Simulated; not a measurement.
**ThGe: density, localisation and related maps**

The calculation's input:

```
crystal:
  lattice:
    - [0.0, 3.2135035516, 3.1180624961]
    - [3.2135035516, 0.0, 3.1180624961]
    - [3.2135035516, 3.2135035516, 0.0]
  atoms:
    - { symbol: Th, position: [0.5, 0.5, 0.5] }
    - { symbol: Ge, position: [0.0, 0.0, 0.0] }
basis:
  ecutwfc: 420
kpoints:
  mp_grid: { grid: [14, 14, 14] }
hamiltonian:
  xc: pbe
scf:
  occupations: { method: gaussian, width: 0.15 }
output:
  forces: true
  stress: true
  eigenvalues: true
  write_density: true
  write_potential: true
  elf: true
  volumetric_format: npy
```

Run with:

```sh
dft run input.yaml --threads 2 --pin off --max-ram 5120MiB --backend cpu --events-out ev --progress --plain --runs-dir out
```

Below, planes, directions and counts refer to the conventional cell (a = 4.54 Å, b = 4.54 Å, c = 6.24 Å, α = 90.00°, β = 90.00°, γ = 90.00°).

Space group I4/mmm; computed pressure about −9 GPa in this cell.

Computed with an electronic-structure code, DFT PBE, scalar-relativistic, plane waves, PAW.

In a PAW calculation such maps are meaningful between the atoms, not at the nuclei.

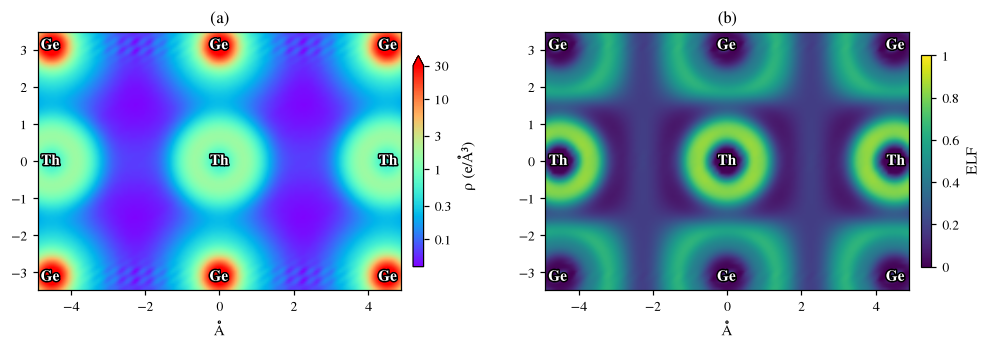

Figure 1. (a) valence charge density (pseudo); (b) ELF on the (100) plane of the conventional cell.

> Describe what can be read from this map.

The section cuts through Th and Ge sites.
Th–Ge (3.12 Å): ρ is about 0.24 e/Å³ halfway; the ELF peaks at about 0.60 in the valence shell of Ge, 1.2 Å from its nucleus, and drops to about 0.30 between the two atoms; no shared electron pair shows on this line.
Between the atoms the lowest density in this plane is 0.04 e/Å³.
The features right at Th lie inside the PAW spheres, where the map follows smoothed inner orbitals and isn't to be read closely.

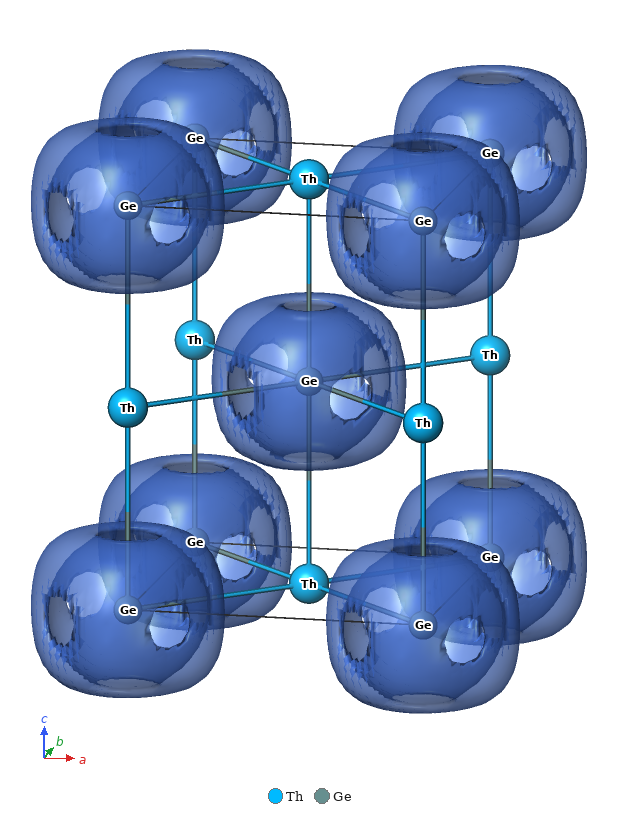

Figure 2. Isosurface of the electron localisation function at 0.6 (blue), seen slightly off an axis. Core shells and regions of very low density are left out. Sticks mark near contacts.

> Where are the electrons localised?

The surface consists of two regions wrapped around Ge (the valence shell of each), counted in one cell of 4 atoms. Any copies at cell faces, edges or corners count once.


 Th–Ge (3.21 Å): the ELF peaks at about 0.60 in the valence shell of Ge, 1.2 Å from its nucleus, and drops to about 0.25 between the two atoms: no localised pair shows between them.

> Does the calculation give a band gap?

It is metallic or semimetallic at this level of theory: no gap opens.

The PBE single point behind this (2 atoms in its input) took 9.3 s of wall time on 2 threads of Arm Neoverse V1, with a peak memory of 0.52 GiB. The host was shared, so the time is rough. The program was a development build.
